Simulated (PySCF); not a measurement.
**Single-point calculation of Ca₃N**

System: Ca₃N, multiplicity 2.
Method: UKS-pw91/sbkjc, tddft (PySCF 2.14.0).

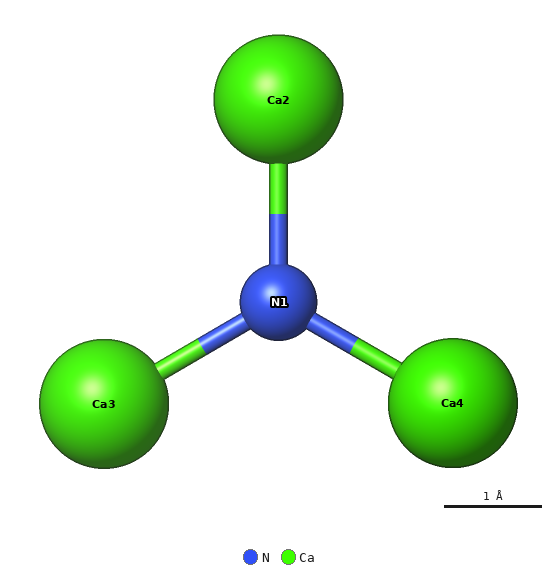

The input geometry (ball-and-stick view, seen on its broad side; atoms are numbered from 1 in the order of the input). Sticks mark near contacts. Bond lengths as drawn: Ca–N 2.11 Å.

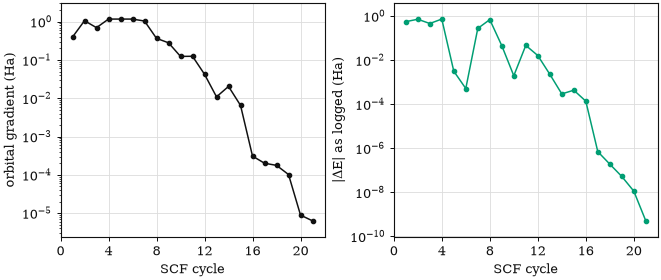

Convergence of the self-consistent field: orbital gradient and size of the energy change against the SCF cycle. The residual comes down, with one marked jump up, by a factor of about 2.5, at step 2.

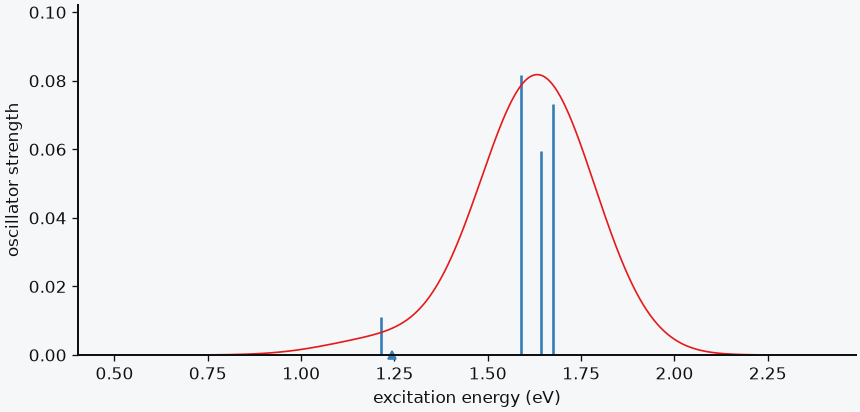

Computed excitations as sticks (degenerate states added up, dark ones marked on the axis), with a Gaussian envelope of 0.35 eV full width at half maximum, scaled to the tallest. Of the 5 states the lowest lies at 1.22 eV (f = 0.011); the strongest line is at 1.59 eV, or 780 nm (f = 0.082).

The input that produced these results follows, with the program's output.

Input
```python
from pyscf import gto, dft, tdscf

mol = gto.M(
    atom='N 0 0 0; Ca 2.1094 0 0; Ca -1.0547 1.8268 0; Ca -1.0547 -1.8268 0',
    basis='sbkjc',
    ecp={'N': 'sbkjc', 'Ca': 'sbkjc'},
    charge=0,
    spin=1,
    symmetry=True,
    verbose=4,
)
mf = dft.UKS(mol, xc='pw91')
mf.kernel()
td = tdscf.TDDFT(mf)
td.nstates = 5
td.kernel()
td.analyze(verbose=3)
mf.dip_moment()
print('orbital energies (hartree):', [e[max(0, n-3):n+3].round(4) for e, n in zip(mf.mo_energy, mol.nelec)])
```

Run as:
```bash
OMP_NUM_THREADS=1 python input.py
```

What the program printed
```
PySCF version 2.14.0

[INPUT] verbose = 4
[INPUT] num. atoms = 4
[INPUT] num. electrons = 11
[INPUT] charge = 0
[INPUT] spin (= nelec alpha-beta = 2S) = 1
[INPUT] symmetry True subgroup None
[INPUT] Mole.unit = angstrom
[INPUT] Symbol           X                Y                Z      unit          X                Y                Z       unit  Magmom
[INPUT]  1 N      0.000000000000   0.000000000000   0.000000000000 AA    0.000000000000   0.000000000000   0.000000000000 Bohr   0.0
[INPUT]  2 Ca     2.109400000000   0.000000000000   0.000000000000 AA    3.986188287158   0.000000000000   0.000000000000 Bohr   0.0
[INPUT]  3 Ca    -1.054700000000   1.826800000000   0.000000000000 AA   -1.993094143579   3.452151684355   0.000000000000 Bohr   0.0
[INPUT]  4 Ca    -1.054700000000  -1.826800000000   0.000000000000 AA   -1.993094143579  -3.452151684355   0.000000000000 Bohr   0.0

nuclear repulsion = 9.26402362153759
point group symmetry = C2v
symmetry origin: [-1.32563943e-17  1.06051155e-16  0.00000000e+00]
symmetry axis x: [-0. -0. -1.]
symmetry axis y: [0. 1. 0.]
symmetry axis z: [1. 0. 0.]
num. orbitals of irrep A1 = 14
num. orbitals of irrep A2 = 2
num. orbitals of irrep B1 = 6
num. orbitals of irrep B2 = 10
number of shells = 16
number of NR pGTOs = 64
number of NR cGTOs = 32
basis = sbkjc
ecp = {'N': 'sbkjc', 'Ca': 'sbkjc'}

******** <class 'pyscf.dft.uks_symm.SymAdaptedUKS'> ********
method = SymAdaptedUKS
initial guess = minao
damping factor = 0
level_shift factor = 0
DIIS = <class 'pyscf.scf.diis.CDIIS'>
diis_start_cycle = 1
diis_space = 8
diis_damp = 0
SCF conv_tol = 1e-09
SCF conv_tol_grad = None
SCF max_cycles = 50
direct_scf = True
direct_scf_tol = 1e-13
number electrons alpha = 6  beta = 5
XC library pyscf.dft.libxc version 7.0.0
    S. Lehtola, C. Steigemann, M. J.T. Oliveira, and M. A.L. Marques.,  SoftwareX 7, 1–5 (2018)
XC functionals = pw91
    J. P. Perdew. In P. Ziesche and H. Eschrig, editors, Proceedings of the 75. WE-Heraeus-Seminar and 21st Annual International Symposium on Electronic Structure of Solids, 11. Berlin, 1991. Akademie Verlag.
    J. P. Perdew, J. A. Chevary, S. H. Vosko, K. A. Jackson, M. R. Pederson, D. J. Singh, and C. Fiolhais.,  Phys. Rev. B 46, 6671 (1992)
    J. P. Perdew, J. A. Chevary, S. H. Vosko, K. A. Jackson, M. R. Pederson, D. J. Singh, and C. Fiolhais.,  Phys. Rev. B 48, 4978 (1993)
    J. P. Perdew. In P. Ziesche and H. Eschrig, editors, Proceedings of the 75. WE-Heraeus-Seminar and 21st Annual International Symposium on Electronic Structure of Solids, 11. Berlin, 1991. Akademie Verlag.
    J. P. Perdew, J. A. Chevary, S. H. Vosko, K. A. Jackson, M. R. Pederson, D. J. Singh, and C. Fiolhais.,  Phys. Rev. B 46, 6671 (1992)
    J. P. Perdew, J. A. Chevary, S. H. Vosko, K. A. Jackson, M. R. Pederson, D. J. Singh, and C. Fiolhais.,  Phys. Rev. B 48, 4978 (1993)
radial grids:
    Treutler-Ahlrichs [JCP 102, 346 (1995); DOI:10.1063/1.469408] (M4) radial grids

becke partition: Becke, JCP 88, 2547 (1988); DOI:10.1063/1.454033
pruning grids: <function nwchem_prune>
grids dens level: 3
symmetrized grids: True
atomic radii adjust function: <function treutler_atomic_radii_adjust>
small_rho_cutoff = 0
Freeze 0 electrons in irreps []
    11 free electrons in irreps A1 A2 B1 B2
Set gradient conv threshold to 3.16228e-05
tot grids = 75176
init E= -11.179559856171
alpha HOMO (B2) = -0.0839095487291049  LUMO (A1) = -0.0839083502520782
beta  HOMO (A1) = -0.134704635134864  LUMO (B2) = -0.0839095487291049

WARN: HOMO -0.0839095487291049 >= LUMO -0.0839095487291049

WARN: alpha-A1 LUMO -0.0839083502520782 < system HOMO -0.0839095487291049

WARN: alpha-B2 HOMO -0.0839095487291049 > system LUMO -0.0839095487291049

WARN: beta-A1 LUMO -0.0839083502520789 < system HOMO -0.0839095487291049

WARN: beta-B2 LUMO -0.0839095487291049 < system HOMO -0.0839095487291049

cycle= 1 E= -11.73462802101  delta_E= -0.555  |g|= 0.397  |ddm|= 2.94
alpha HOMO (A1) = -0.108538717953691  LUMO (B2) = -0.100840851961806
beta  HOMO (A1) = -0.137800217771321  LUMO (A1) = -0.0953234737586376
  HOMO = -0.108538717954  LUMO = -0.100840851962  gap/eV = 0.20947
cycle= 2 E= -11.0208768389277  delta_E= 0.714  |g|= 1.06  |ddm|= 2.06
alpha HOMO (B2) = -0.0804983674593998  LUMO (A1) = -0.0715116217399486
beta  HOMO (B1) = -0.0965788497584397  LUMO (A1) = -0.0641878527467802
  HOMO = -0.0804983674594  LUMO = -0.0715116217399  gap/eV = 0.24454
cycle= 3 E= -11.4785530845516  delta_E= -0.458  |g|= 0.698  |ddm|= 2.13
alpha HOMO (B2) = -0.064054054666972  LUMO (A1) = -0.0589432572401112
beta  HOMO (B1) = -0.0738054587096497  LUMO (A1) = -0.0509267907748272
  HOMO = -0.064054054667  LUMO = -0.0589432572401  gap/eV = 0.13907
cycle= 4 E= -10.7517255266195  delta_E= 0.727  |g|= 1.17  |ddm|= 0.548
alpha HOMO (B2) = -0.0645439671654705  LUMO (A1) = -0.0598504246608433
beta  HOMO (B1) = -0.0749793183702516  LUMO (A1) = -0.0520611875133711
  HOMO = -0.0645439671655  LUMO = -0.0598504246608  gap/eV = 0.12772
cycle= 5 E= -10.7548647787547  delta_E= -0.00314  |g|= 1.17  |ddm|= 0.0529
alpha HOMO (B2) = -0.0645347399076272  LUMO (A1) = -0.0599675502949628
beta  HOMO (B1) = -0.0750500994433909  LUMO (A1) = -0.0521749325162658
  HOMO = -0.0645347399076  LUMO = -0.059967550295  gap/eV = 0.12428
cycle= 6 E= -10.7553776242318  delta_E= -0.000513  |g|= 1.17  |ddm|= 0.00865
alpha HOMO (B2) = -0.0702689068704872  LUMO (A1) = -0.0662751559724833
beta  HOMO (B1) = -0.0855229702407046  LUMO (A1) = -0.0590419032897845
  HOMO = -0.0702689068705  LUMO = -0.0662751559725  gap/eV = 0.10868
cycle= 7 E= -11.0294213094  delta_E= -0.274  |g|= 1.04  |ddm|= 0.241
alpha HOMO (A1) = -0.0889126064555398  LUMO (B2) = -0.0887523147269291
beta  HOMO (B1) = -0.119410819375349  LUMO (A1) = -0.0799692664019047

WARN: HOMO -0.0889126064555398 >= LUMO -0.0887523147269291

WARN: alpha-A1 HOMO -0.0889126064555398 > system LUMO -0.0887523147269291

WARN: alpha-B2 LUMO -0.0887523147269291 < system HOMO -0.0889126064555398

cycle= 8 E= -11.7168116010554  delta_E= -0.687  |g|= 0.367  |ddm|= 1.16
alpha HOMO (B2) = -0.096757866633383  LUMO (A1) = -0.0847982897603836
beta  HOMO (A1) = -0.119630516449176  LUMO (A1) = -0.0762035992592563
  HOMO = -0.0967578666334  LUMO = -0.0847982897604  gap/eV = 0.32544
cycle= 9 E= -11.7619903862172  delta_E= -0.0452  |g|= 0.281  |ddm|= 0.994
alpha HOMO (A1) = -0.102188054517277  LUMO (B2) = -0.0945693059151446
beta  HOMO (A1) = -0.134264515161314  LUMO (A1) = -0.0909065717082065
  HOMO = -0.102188054517  LUMO = -0.0945693059151  gap/eV = 0.20732
cycle= 10 E= -11.763944730707  delta_E= -0.00195  |g|= 0.124  |ddm|= 1.29
alpha HOMO (B2) = -0.1044147387893  LUMO (A1) = -0.0934846856648997
beta  HOMO (A1) = -0.125553775157001  LUMO (A1) = -0.0866081017069265
  HOMO = -0.104414738789  LUMO = -0.0934846856649  gap/eV = 0.29742
cycle= 11 E= -11.8104357922601  delta_E= -0.0465  |g|= 0.125  |ddm|= 1.14
alpha HOMO (B2) = -0.0986097455692723  LUMO (A1) = -0.0927002499384099
beta  HOMO (A1) = -0.12389018818665  LUMO (A1) = -0.0853287059420537
  HOMO = -0.0986097455693  LUMO = -0.0927002499384  gap/eV = 0.16081
cycle= 12 E= -11.8265164985334  delta_E= -0.0161  |g|= 0.0424  |ddm|= 0.309
alpha HOMO (B2) = -0.101200998773625  LUMO (A1) = -0.0943093321800919
beta  HOMO (A1) = -0.127050907330757  LUMO (A1) = -0.0895777023030548
  HOMO = -0.101200998774  LUMO = -0.0943093321801  gap/eV = 0.18753
cycle= 13 E= -11.8288005273748  delta_E= -0.00228  |g|= 0.0109  |ddm|= 0.135
alpha HOMO (B2) = -0.102780554528467  LUMO (A1) = -0.0928632539371729
beta  HOMO (A1) = -0.128077497961463  LUMO (A1) = -0.0900314853524241
  HOMO = -0.102780554528  LUMO = -0.0928632539372  gap/eV = 0.26986
cycle= 14 E= -11.8290920688076  delta_E= -0.000292  |g|= 0.0204  |ddm|= 0.0796
alpha HOMO (B2) = -0.102441498314897  LUMO (A1) = -0.0912194226736767
beta  HOMO (A1) = -0.128196203436927  LUMO (A1) = -0.0895914099402507
  HOMO = -0.102441498315  LUMO = -0.0912194226737  gap/eV = 0.30537
cycle= 15 E= -11.8295232029074  delta_E= -0.000431  |g|= 0.00653  |ddm|= 0.0466
alpha HOMO (B2) = -0.102385165153317  LUMO (A1) = -0.0883842776254669
beta  HOMO (A1) = -0.128565550118919  LUMO (A1) = -0.0888033503363372
  HOMO = -0.102385165153  LUMO = -0.0888033503363  gap/eV = 0.36958
cycle= 16 E= -11.8296600098373  delta_E= -0.000137  |g|= 0.000309  |ddm|= 0.0701
alpha HOMO (B2) = -0.102379140151111  LUMO (A1) = -0.088202191149825
beta  HOMO (A1) = -0.128550402690499  LUMO (A1) = -0.0887194542646458
  HOMO = -0.102379140151  LUMO = -0.0887194542646  gap/eV = 0.37170
cycle= 17 E= -11.8296607102013  delta_E= -7e-07  |g|= 0.000201  |ddm|= 0.00638
alpha HOMO (B2) = -0.102392738487475  LUMO (A1) = -0.0882427636766114
beta  HOMO (A1) = -0.128522885184519  LUMO (A1) = -0.0887420651299494
  HOMO = -0.102392738487  LUMO = -0.0887420651299  gap/eV = 0.37145
cycle= 18 E= -11.8296609000966  delta_E= -1.9e-07  |g|= 0.000177  |ddm|= 0.00245
alpha HOMO (B2) = -0.102384042395723  LUMO (A1) = -0.0882008017799746
beta  HOMO (A1) = -0.128509678461347  LUMO (A1) = -0.0887264012758252
  HOMO = -0.102384042396  LUMO = -0.0887264012758  gap/eV = 0.37164
cycle= 19 E= -11.8296609523498  delta_E= -5.23e-08  |g|= 0.000102  |ddm|= 0.00176
alpha HOMO (B2) = -0.102387502175803  LUMO (A1) = -0.088217515914516
beta  HOMO (A1) = -0.12850982449872  LUMO (A1) = -0.0887334660771593
  HOMO = -0.102387502176  LUMO = -0.0887334660772  gap/eV = 0.37155
cycle= 20 E= -11.8296609636057  delta_E= -1.13e-08  |g|= 8.89e-06  |ddm|= 0.000396
alpha HOMO (B2) = -0.102386691326998  LUMO (A1) = -0.088221289729056
beta  HOMO (A1) = -0.128506895387057  LUMO (A1) = -0.0887328481625512
  HOMO = -0.102386691327  LUMO = -0.0887328481626  gap/eV = 0.37154
cycle= 21 E= -11.8296609641119  delta_E= -5.06e-10  |g|= 6.29e-06  |ddm|= 0.000136
alpha HOMO (B2) = -0.102388263563371  LUMO (A1) = -0.0882225939222666
beta  HOMO (A1) = -0.128507169122445  LUMO (A1) = -0.0887341095771851
  HOMO = -0.102388263563  LUMO = -0.0887341095772  gap/eV = 0.37155
Extra cycle  E= -11.8296609629915  delta_E= 1.12e-09  |g|= 4.2e-05  |ddm|= 8.45e-05
converged SCF energy = -11.8296609629915  <S^2> = 1.0733095  2S+1 = 2.3007038

******** <class 'pyscf.tdscf.uks.CasidaTDDFT'> for <class 'pyscf.dft.uks_symm.SymAdaptedUKS'> ********
nstates = 5
deg_eia_thresh = 1.000e-03
wfnsym = None
conv_tol = 1e-05
eigh lindep = 1e-12
eigh level_shift = 0
eigh max_cycle = 100

Excitation energies (eV)
[1.21521787 1.24449577 1.58926755 1.64151755 1.67415784]

** Excitation energies and oscillator strengths **
Excited State   1:   B2      1.21522 eV   1020.26 nm  f=0.0112
Excited State   2:   A1      1.24450 eV    996.26 nm  f=0.0006
Excited State   3:   A1      1.58927 eV    780.13 nm  f=0.0818
Excited State   4:   B2      1.64152 eV    755.30 nm  f=0.0595
Excited State   5:   B2      1.67416 eV    740.58 nm  f=0.0731
Dipole moment(X, Y, Z, Debye):  1.21132, -0.00000,  0.00000
orbital energies (hartree): [array([-0.1491, -0.1337, -0.1024, -0.0882, -0.0549, -0.0521]), array([-0.157 , -0.1466, -0.1285, -0.0887, -0.0697, -0.0501])]
```

Results in brief

```json
{"quantity": "outcome", "value": "converged"}
{"quantity": "SCF energy", "value": "−11.829661 hartree"}
{"quantity": "⟨S²⟩", "value": "1.073"}
{"quantity": "dipole moment", "value": "1.21 D"}
{"quantity": "hardware", "value": "1 CPU thread, shared host"}
{"quantity": "wall time", "value": "33 s"}
```

Notes

⟨S²⟩ is 1.07 against 0.75 for a pure state: the solution is spin-contaminated.

Hardware used: one thread of Arm Neoverse N1. The machine was shared with other jobs.
